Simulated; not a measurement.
**Single-point calculation, with input and output: Ir4O (part 1 of 2)**

The run: single-point calculation of Ir4O (slab, 5 atoms in the cell). Method and program: DFT, r2SCAN, plane waves, PAW, Ueff = 8 eV on Ir d, no spin polarisation.

The structure derives from an entry of the Crystallography Open Database. Figures and captions count atoms from 1; the log counts them from 0 in places.

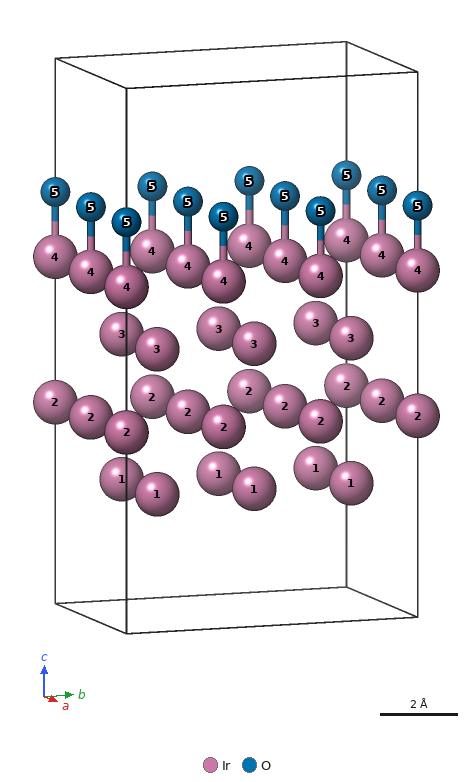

*The structure as given in the input (ball-and-stick view of the 2 × 3 repeat of the cell, with the vacuum cut short, seen slightly off an axis; atoms are numbered from 1 in the order of the input). An atom can appear more than once, as a periodic image.*

### The input
```yaml
crystal:
  lattice:
    - [2.7182807111, 0.0, 0.0]
    - [0.0, 2.7182807111, 0.0]
    - [0.0, 0.0, 24.766344172]
  atoms:
    - { symbol: Ir, position: [0.5, 0.5, 0.3432076991] }
    - { symbol: Ir, position: [0.0, 0.0, 0.4208176488] }
    - { symbol: Ir, position: [0.5, 0.5, 0.4991603351] }
    - { symbol: Ir, position: [0.0, 0.0, 0.5772856926] }
    - { symbol: O, position: [0.0, 0.0, 0.6468986707] }
basis:
  ecutwfc: 500
kpoints:
  mp_grid: { grid: [11, 11, 1] }
hamiltonian:
  xc: r2scan
  hubbard: { sites: [{ species: Ir, l: d, u_eff: 8.0 }], double_counting: fll }
scf:
  occupations: { method: tetrahedron_uncorrected }
output:
  forces: true
  eigenvalues: true
efield:
  axis: 3
  dipole_correction: true
  ramp_width: 0.04
```

Launch command:
```bash
dft run input.yaml --threads 2 --pin off --max-ram 5120MiB --backend cpu --events-out ev --progress --plain --runs-dir out
```

### Output
```
Ir: projections on atomic orbitals take those of the free atom [Kr 4d10 4f14] 5s2 5p6 5d7 6s2, of charge +0.00 (hamiltonian.pseudopotentials.projection_atoms); the dataset's partial waves leave at most 8.4e-5 of an orbital's norm unspanned inside its sphere
O: projections on atomic orbitals take those of the free atom [He] 2s2 2p4, of charge +0.00 (hamiltonian.pseudopotentials.projection_atoms); the dataset's partial waves leave at most 1.9e-8 of an orbital's norm unspanned inside its sphere
Engine: dft, x86_64-unknown-linux-gnu
Pseudopotentials: kind: paw
Pseudopotential: Ir, paw, valence charge 17, recommended cutoff 500 eV (meta_gga), Ir.paw
Pseudopotential: O, paw, valence charge 6, recommended cutoff 500 eV (meta_gga), O.paw
Functional definition: r2SCAN
  parameter k0 = 0.174
  parameter k1 = 0.065
  parameter a1 = 4.9479
  exchange = r2scan_x(k0 = k0, k1 = k1, a1 = a1)
  correlation = r2scan_c
Crystal: 5 atoms, lattice volume = 183.000 Å³
Basis set: ecut = 500 eV, 4519 PW (Γ), exchange–correlation on 80×80×768 points (64 copies of the dense FFT grid, shifted against one another)
Bands: 45, of which v1, the nominal top of the filled ones, is band 37 counted from 1 (36 counted from 0)
Symmetry: 8 space group operations
Space group: P4mm (ITA 99), of the structure as read, at distance tolerance 5.7e-5 Å
k-points: 21 of 121
Non-local potential: Ir, projectors of the file, l = 0: 3, l = 1: 2, l = 2: 2, l = 3: 1
Non-local potential: O, projectors of the file, l = 0: 2, l = 1: 2, l = 2: 1
PAW form: soft (Blöchl's): semilocal exchange-correlation on the pseudo side does not see the compensation charge
PAW frozen core: Ir, regenerated for the run's functional (the file was generated under x = pbe(κ = 0.804, μ = 0.2195149727645171), c = pbe(β = 0.06672455060314922))
PAW frozen core: O, regenerated for the run's functional (the file was generated under x = pbe(κ = 0.804, μ = 0.2195149727645171), c = pbe(β = 0.06672455060314922))
PAW one-centre angular grid: Ir, 590 points (default); XC on 160 Gauss nodes
PAW one-centre angular grid: O, 302 points (default); XC on 160 Gauss nodes
Initial density: superposition of atomic densities (neutral atoms: chi_scale 0, normalization atom)
Initial wavefunctions: pseudopotential atomic-orbital guess
Functional: x = r2scan, c = r2scan; τ floored in thin density (d = 2e-4 eV/Å³)
```

Run time: the run behind this (5 atoms in its input) needed 45 s on 2 threads of Intel Xeon Platinum 8259CL (Skylake/Cascade Lake), with a peak memory of 0.88 GiB. The host was shared with other jobs. The program was a development build.
